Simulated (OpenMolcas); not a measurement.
# Multiconfigurational calculation, with input and output: Pr³⁺

- system: Pr³⁺, among 7 point charges of −1 e at 2.21 Å, pentagonal bipyramid (D5h), axial distortion 1.15, whose field is part of the energies.
- method: state-averaged CASSCF, active space 2 electrons in the shell 4f, basis ANO-RCC-VDZP, DKH2 scalar Hamiltonian, spin-orbit coupling by RASSI with atomic mean-field integrals (OpenMolcas)

**Input**
```
&GATEWAY
Coord
1

Pr 0.0 0.0 0.0
Basis=ANO-RCC-VDZP
Group=NoSym
NoMove
AngMom=0.0 0.0 0.0
AMFI
XField
7 Angstrom 0
2.210000 0.000000 0.000000 -1.000000
0.682928 2.101835 0.000000 -1.000000
-1.787928 1.299005 0.000000 -1.000000
-1.787928 -1.299005 0.000000 -1.000000
0.682928 -2.101835 0.000000 -1.000000
0.000000 0.000000 2.541500 -1.000000
0.000000 0.000000 -2.541500 -1.000000
&SEWARD
&RASSCF
FileOrb=start.orb
Symmetry=1
Spin=3
nActEl=2 0 0
Inactive=27
Ras2=7
CIRoot=21 21 1
SDav=21
CIMx=300
Iter=120 100
PrWF=0.3
OrbListing=Nothing
MaxOrb=0
>>> COPY $Project.JobIph JOB001
&RASSCF
FileOrb=start.orb
Symmetry=1
Spin=1
nActEl=2 0 0
Inactive=27
Ras2=7
CIRoot=28 28 1
SDav=28
CIMx=300
Iter=120 100
PrWF=0.3
OrbListing=Nothing
MaxOrb=0
CIOnly
>>> COPY $Project.JobIph JOB002
&RASSI
NrOfJobIphs=2 21 27
1 2 3 4 5 6 7 8 9 10 11 12 13 14 15 16 17 18 19 20 21
1 2 3 4 5 6 7 8 9 10 11 12 13 14 15 16 17 18 19 20 21 22 23 24 25 26 27
IphNames
JOB001
JOB002
EJob
SpinOrbit
DIPRint=1.0
SOCoupling=1000.0
Subsets=2
Property=9
'ANGMOM' 1 'ANGMOM' 2 'ANGMOM' 3 'MLTPL  1' 1 'MLTPL  1' 2 'MLTPL  1' 3
'AMFI' 1 'AMFI' 2 'AMFI' 3
SOProperty=3
'ANGMOM' 1 'ANGMOM' 2 'ANGMOM' 3
```

The file start.orb holds starting orbitals from an earlier step. A driver script formed the levels outside the program, from RASSI's spin-orbit matrix and the active-space energies, averaged over the components of each term or state.

Launched with:
```bash
OMP_NUM_THREADS=1 MOLCAS_MEM=2252 MOLCAS_PROJECT=a pymolcas a.inp > a.log  # once for each step of the input, in one work folder
```

**The program's output (extracts)**
```
--- SEWARD ---
Basis set label: PR.ANO-RCC...7S6P4D2F1G.

      Electronic valence basis set:
      ------------------
      Associated Effective Charge  59.000000 au
      Associated Actual Charge     59.000000 au
      Nuclear Model: Point charge

      Shell  nPrim  nBasis  Cartesian Spherical Contaminant
         s      25       7        X
         p      22       6        X
         d      15       4                 X
         f      11       2                 X
         g       4       1                 X
                  Relativistic Douglas-Kroll-Hess integrals:
                    - DKH order of Hamiltonian: 2
                    - DKH order of Properties : 0
                  Atomic mean-field integrals
--- RASSCF ---
Wave function specifications:
      -----------------------------

      Number of closed shell electrons          54
      Number of electrons in active shells       2
      Max number of holes in RAS1 space          0
      Max nr of electrons in RAS3 space          0
      Number of inactive orbitals               27
      Number of active orbitals                  7
      Number of secondary orbitals              34
      Spin quantum number                      1.0
      State symmetry                             1
Orbital specifications:
      -----------------------

      Symmetry species                           1
                                                 a
      Frozen orbitals                            0
      Inactive orbitals                         27
      Active orbitals                            7
      RAS1 orbitals                              0
      RAS2 orbitals                              7
      RAS3 orbitals                              0
      Secondary orbitals                        34
      Deleted orbitals                           0
      Number of basis functions                 68
      Number of CSFs                            21
      Number of root(s) required                21
      Iter CI   SX   CI       RASSCF       Energy    max ROT     max BLB   max BLB  Level Ln srch  Step   QN
          iter iter root      energy       change     param      element    value   shift minimum  type update
 Nr of preliminary CI iterations:   1
      Total energies have been shifted. Add                -9000.00 au
        1   1    7    0  -233.24448583    0.00E+00  -7.44E-02   25  40 1 -1.92E-01*  0.47   0.00    SX    NO
        2   1    7    0  -233.29877028   -5.43E-02*  2.03E-02   22  51 1  4.88E-02*  0.66   0.00    SX    NO
        3   1    7    0  -233.30235689   -3.59E-03*  4.01E-03   25  37 1  1.59E-02*  0.63   0.00    SX    NO
        4   1    6    0  -233.30268903   -3.32E-04*  1.51E-03   25  37 1  5.76E-03*  0.64   0.00    SX    NO
        5   1    6    0  -233.30273893   -4.99E-05*  9.16E-04   25  37 1  2.78E-03*  0.64   1.61    LS   YES
        6   1    6    0  -233.30274728   -8.34E-06* -4.36E-04   21  50 1 -1.53E-03*  0.64   1.01    QN   YES
        7   1    5    0  -233.30275100   -3.72E-06* -1.07E-04   25  32 1 -3.01E-04*  0.64   1.00    QN   YES
        8   1    4    0  -233.30275120   -2.03E-07* -8.38E-05   25  32 1 -1.57E-04*  0.64   1.78    LS   YES
        9   1    4    0  -233.30275125   -4.82E-08*  1.73E-05   25  40 1 -5.06E-05   0.64   1.00    QN   YES
       10   1    4    0  -233.30275126   -7.86E-09  -1.51E-05   25  40 1 -2.36E-05   0.64   1.78    QN   YES
      Convergence after 10 iterations
       11   1    4    0  -233.30275126   -2.12E-09  -1.51E-05   27  31 1  4.20E-06   0.64   1.78    QN   YES
      Natural orbitals and occupation numbers for root  1
      sym 1:   0.014234   0.350428   0.635337  -0.000000   0.635337   0.350428   0.014234
      Natural orbitals and occupation numbers for root  2
      sym 1:   0.616784   0.364849  -0.000000   0.018368   0.364849   0.616784   0.018368
      Natural orbitals and occupation numbers for root  3
      sym 1:   0.018368   0.616784   0.616784   0.364848   0.364848   0.018368  -0.000000
::    RASSCF root number  1 Total energy:  -9233.33301105
::    RASSCF root number  2 Total energy:  -9233.33263198
::    RASSCF root number  3 Total energy:  -9233.33263197
::    RASSCF root number  4 Total energy:  -9233.33152400
::    RASSCF root number  5 Total energy:  -9233.33152400
::    RASSCF root number  6 Total energy:  -9233.32973545
::    RASSCF root number  7 Total energy:  -9233.32973545
::    RASSCF root number  8 Total energy:  -9233.32771929
::    RASSCF root number  9 Total energy:  -9233.32771929
::    RASSCF root number 10 Total energy:  -9233.32745245
::    RASSCF root number 11 Total energy:  -9233.32745195
::    RASSCF root number 12 Total energy:  -9233.30353195
::    RASSCF root number 13 Total energy:  -9233.30353195
::    RASSCF root number 14 Total energy:  -9233.30290949
::    RASSCF root number 15 Total energy:  -9233.30237761
::    RASSCF root number 16 Total energy:  -9233.30237761
::    RASSCF root number 17 Total energy:  -9233.30181355
::    RASSCF root number 18 Total energy:  -9233.30181355
::    RASSCF root number 19 Total energy:  -9233.20504716
::    RASSCF root number 20 Total energy:  -9233.20504715
::    RASSCF root number 21 Total energy:  -9233.19818962
--- RASSCF ---
Wave function specifications:
      -----------------------------

      Number of closed shell electrons          54
      Number of electrons in active shells       2
      Max number of holes in RAS1 space          0
      Max nr of electrons in RAS3 space          0
      Number of inactive orbitals               27
      Number of active orbitals                  7
      Number of secondary orbitals              34
      Spin quantum number                      0.0
      State symmetry                             1
Orbital specifications:
      -----------------------

      Symmetry species                           1
                                                 a
      Frozen orbitals                            0
      Inactive orbitals                         27
      Active orbitals                            7
      RAS1 orbitals                              0
      RAS2 orbitals                              7
      RAS3 orbitals                              0
      Secondary orbitals                        34
      Deleted orbitals                           0
      Number of basis functions                 68
      Number of CSFs                            28
      Number of root(s) required                28
      Iter CI   SX   CI       RASSCF       Energy    max ROT     max BLB   max BLB  Level Ln srch  Step   QN
          iter iter root      energy       change     param      element    value   shift minimum  type update
 Nr of preliminary CI iterations:   1
        1   1    0    0 -9233.23871795    0.00E+00   0.00E+00   33  58 1 -4.55E-03*  0.00   0.00    SX    NO
      Natural orbitals and occupation numbers for root  1
      sym 1:   0.015291   0.639302   0.092217   0.506379   0.015291   0.639302   0.092217
      Natural orbitals and occupation numbers for root  2
      sym 1:   0.538127   0.538127   0.067861   0.394012  -0.000000   0.067861   0.394012
      Natural orbitals and occupation numbers for root  3
      sym 1:   0.000000   0.394012   0.394012   0.067861   0.538127   0.538127   0.067861
::    RASSCF root number  1 Total energy:  -9233.30091084
::    RASSCF root number  2 Total energy:  -9233.30026836
::    RASSCF root number  3 Total energy:  -9233.30026836
::    RASSCF root number  4 Total energy:  -9233.29890692
::    RASSCF root number  5 Total energy:  -9233.29890692
::    RASSCF root number  6 Total energy:  -9233.29837462
::    RASSCF root number  7 Total energy:  -9233.29837462
::    RASSCF root number  8 Total energy:  -9233.29796257
::    RASSCF root number  9 Total energy:  -9233.29796257
::    RASSCF root number 10 Total energy:  -9233.23530215
::    RASSCF root number 11 Total energy:  -9233.23530215
::    RASSCF root number 12 Total energy:  -9233.23403014
::    RASSCF root number 13 Total energy:  -9233.23403014
::    RASSCF root number 14 Total energy:  -9233.23092150
::    RASSCF root number 15 Total energy:  -9233.21706162
::    RASSCF root number 16 Total energy:  -9233.21699468
::    RASSCF root number 17 Total energy:  -9233.21699467
::    RASSCF root number 18 Total energy:  -9233.21668878
::    RASSCF root number 19 Total energy:  -9233.21668878
::    RASSCF root number 20 Total energy:  -9233.21589720
::    RASSCF root number 21 Total energy:  -9233.21589720
::    RASSCF root number 22 Total energy:  -9233.21415316
::    RASSCF root number 23 Total energy:  -9233.21415316
::    RASSCF root number 24 Total energy:  -9233.21092142
::    RASSCF root number 25 Total energy:  -9233.21091463
::    RASSCF root number 26 Total energy:  -9233.20489786
::    RASSCF root number 27 Total energy:  -9233.20489786
::    RASSCF root number 28 Total energy:  -9233.04641982
--- RASSI ---
SPIN-FREE ENERGIES:
  (Shifted by EMIN (a.u.) =      -9233.3330110539)

 SF State       Relative EMIN(au)   Rel lowest level(eV)    D:o, cm**(-1)      L_eff

     1             0.0000000000        0.0000000000              0.0000         5.0
     2             0.0003790747        0.0103151492             83.1973         5.0
     3             0.0003790803        0.0103153002             83.1985         5.0
     4             0.0014870528        0.0404647692            326.3704         5.0
     5             0.0014870528        0.0404647692            326.3704         5.0
     6             0.0032756069        0.0891338041            718.9126         5.0
     7             0.0032756069        0.0891338041            718.9126         5.0
     8             0.0052917666        0.1439963040           1161.4085         5.0
     9             0.0052917666        0.1439963040           1161.4085         5.0
    10             0.0055586059        0.1512573730           1219.9730         5.0
    11             0.0055591044        0.1512709373           1220.0824         5.0
    12             0.0294791001        0.8021671793           6469.9146         3.0
    13             0.0294791001        0.8021671793           6469.9146         3.0
    14             0.0301015617        0.8191052222           6606.5292         3.0
    15             0.0306334466        0.8335785466           6723.2644         3.0
    16             0.0306334475        0.8335785729           6723.2646         3.0
    17             0.0311975087        0.8489274582           6847.0617         3.0
    18             0.0311975087        0.8489274582           6847.0617         3.0
    22             0.0321002120        0.8734912665           7045.1822         4.0
    23             0.0327426927        0.8909740580           7186.1904         4.0
    24             0.0327426953        0.8909741299           7186.1910         4.0
    25             0.0341041292        0.9280206312           7484.9912         4.0
    26             0.0341041292        0.9280206312           7484.9912         4.0
    27             0.0346364302        0.9425052794           7601.8177         4.0
    28             0.0346364302        0.9425052794           7601.8177         4.0
    29             0.0350484857        0.9537178822           7692.2535         4.0
    30             0.0350484857        0.9537178822           7692.2535         4.0
    31             0.0977089025        2.6587946844          21444.6253         2.0
    32             0.0977089025        2.6587946844          21444.6253         2.0
    33             0.0989809093        2.6934077538          21723.7986         2.0
    34             0.0989809143        2.6934078898          21723.7997         2.0
    35             0.1020895579        2.7779983930          22406.0681         2.0
    36             0.1159494340        3.1551448335          25447.9593         6.0
    37             0.1160163729        3.1569663352          25462.6507         6.0
    38             0.1160163839        3.1569666327          25462.6531         6.0
    39             0.1163222750        3.1652903527          25529.7884         6.0
    40             0.1163222750        3.1652903527          25529.7884         6.0
    41             0.1171138521        3.1868302652          25703.5195         6.0
    42             0.1171138521        3.1868302652          25703.5195         6.0
    43             0.1188578981        3.2342881722          26086.2934         6.0
Eigenvalues of complex Hamiltonian:
   -----------------------------------
  (Shifted by EMIN (a.u.) =      -9233.3330110539)

 SO State       Relative EMIN(au)   Rel lowest level(eV)    D:o, cm**(-1)     J-value

     1            -0.0119640852        0.0000000000              0.0000         4.0
     2            -0.0114642369        0.0136015651            109.7040         3.9
     3            -0.0114642316        0.0136017083            109.7052         3.9
     4            -0.0100116738        0.0531278210            428.5048         3.5
     5            -0.0100116738        0.0531278210            428.5048         3.5
     6            -0.0078912195        0.1108283212            893.8907         2.9
     7            -0.0078912195        0.1108283214            893.8907         2.9
     8            -0.0068508197        0.1391390416           1122.2321         1.6
     9            -0.0068508197        0.1391390416           1122.2321         1.6
    10            -0.0014682659        0.2856057929           2303.5661         5.0
    11            -0.0011381235        0.2945894244           2376.0239         4.9
    12            -0.0011381183        0.2945895657           2376.0251         4.9
    13            -0.0001451623        0.3216092760           2593.9537         4.6
    14            -0.0001451623        0.3216092761           2593.9537         4.6
    15             0.0013263455        0.3616510427           2916.9124         4.1
    16             0.0013263455        0.3616510430           2916.9124         4.1
    17             0.0028131936        0.4021102400           3243.2378         3.3
    18             0.0028131936        0.4021102400           3243.2378         3.3
    19             0.0036775019        0.4256292673           3432.9316         1.8
    20             0.0036779150        0.4256405085           3433.0222         1.8
    21             0.0092147330        0.5763050029           4648.2133         6.0
    22             0.0094787748        0.5834899451           4706.1638         5.9
    23             0.0094787801        0.5834900904           4706.1650         5.9
    24             0.0102601722        0.6047528535           4877.6607         5.7
    25             0.0102601722        0.6047528535           4877.6607         5.7
    26             0.0115092113        0.6387409365           5151.7931         5.2
    27             0.0115092113        0.6387409365           5151.7931         5.2
    28             0.0130513341        0.6807042372           5490.2499         4.6
    29             0.0130513341        0.6807042372           5490.2499         4.6
    30             0.0144624070        0.7191014866           5799.9446         3.7
    31             0.0144625044        0.7191041365           5799.9660         3.7
    32             0.0146883199        0.7252488895           5849.5268         2.0
    33             0.0146883199        0.7252488895           5849.5268         2.0
    34             0.0213382999        0.9062040628           7309.0287         1.1
    35             0.0213382999        0.9062040628           7309.0287         1.1
    36             0.0219262364        0.9222026316           7438.0658         2.0
    37             0.0222753179        0.9317016236           7514.6804         1.8
    38             0.0222753190        0.9317016532           7514.6806         1.8
    39             0.0274216664        1.0717408983           8644.1733         4.0
    40             0.0277165254        1.0797644225           8708.8874         1.7
    41             0.0277165254        1.0797644225           8708.8874         1.7
Weights of the five most important spin-orbit-free states for each spin-orbit state.

 SO State  Total energy (au)           Spin-free states, spin, and weights
 -------------------------------------------------------------------------------------------------------
    1        -0.011964       1 1.0  0.4489    2 1.0  0.2632    3 1.0  0.2632   22 0.0  0.0243   14 1.0  0.0004
    2        -0.011464       2 1.0  0.4407    1 1.0  0.2090    5 1.0  0.1629    4 1.0  0.1629   23 0.0  0.0239
    3        -0.011464       3 1.0  0.4407    1 1.0  0.2090    4 1.0  0.1629    5 1.0  0.1629   24 0.0  0.0239
    4        -0.010012       4 1.0  0.3397    6 1.0  0.2021    7 1.0  0.2021    3 1.0  0.0788    2 1.0  0.0788
    5        -0.010012       5 1.0  0.3397    7 1.0  0.2021    6 1.0  0.2021    3 1.0  0.0788    2 1.0  0.0788
    6        -0.007891       9 1.0  0.2646    8 1.0  0.2646    6 1.0  0.2506    7 1.0  0.0946    4 1.0  0.0496
    7        -0.007891       8 1.0  0.2646    9 1.0  0.2646    7 1.0  0.2506    6 1.0  0.0946    5 1.0  0.0496
    8        -0.006851      10 1.0  0.3880   11 1.0  0.3880    8 1.0  0.1009    9 1.0  0.0678   28 0.0  0.0156
    9        -0.006851      10 1.0  0.3880   11 1.0  0.3880    9 1.0  0.1009    8 1.0  0.0678   27 0.0  0.0156
   10        -0.001468       2 1.0  0.5000    3 1.0  0.5000   16 1.0  0.0000   15 1.0  0.0000   19 1.0  0.0000
   11        -0.001138       1 1.0  0.4988    5 1.0  0.2437    4 1.0  0.2437    3 1.0  0.0136   24 0.0  0.0001
   12        -0.001138       1 1.0  0.4988    4 1.0  0.2437    5 1.0  0.2437    2 1.0  0.0136   23 0.0  0.0001
```

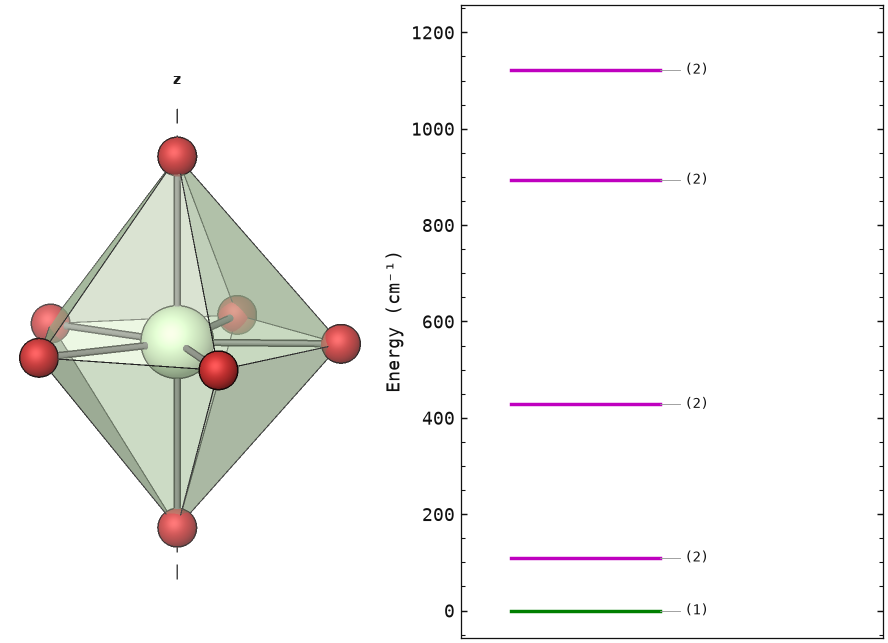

Pr³⁺ (4f²) among 7 point charges of −1 e at 2.21 Å, arranged as: pentagonal bipyramid (D5h), axial distortion 1.15, with its levels. Labels give the representation in O, Td, D4 or D3 as the site allows (double group for half-integer spin) where it could be assigned and, in brackets, the degeneracy; spin-free states, where drawn, share the zero of the spin-orbit levels. The ground level is non-degenerate, 98 % from states of spin multiplicity 3 (of the 28 states of multiplicity 1, 27 enter the spin-orbit step), effective J = 4.00, with |mJ| = 0 the largest share (100 %). The next level lies at 110 cm⁻¹. The lowest J multiplet spreads over 1,120 cm⁻¹.

**Summary**

- outcome: converged
- energy of the lowest spin-free term: −9233.33301 hartree
- energy of the lowest spin-orbit level: −9233.34498 hartree
- largest spread among components of a term: 0.1 cm⁻¹
- hardware: 1 thread of Intel Xeon @ 2.90GHz (Ice Lake), 10 GiB of memory available, shared host
- wall time: 12 s

**Remarks**

Without dynamic correlation the splittings between terms come out too large, often by 20 to 50 %. To bear in mind: point charges have no covalency.
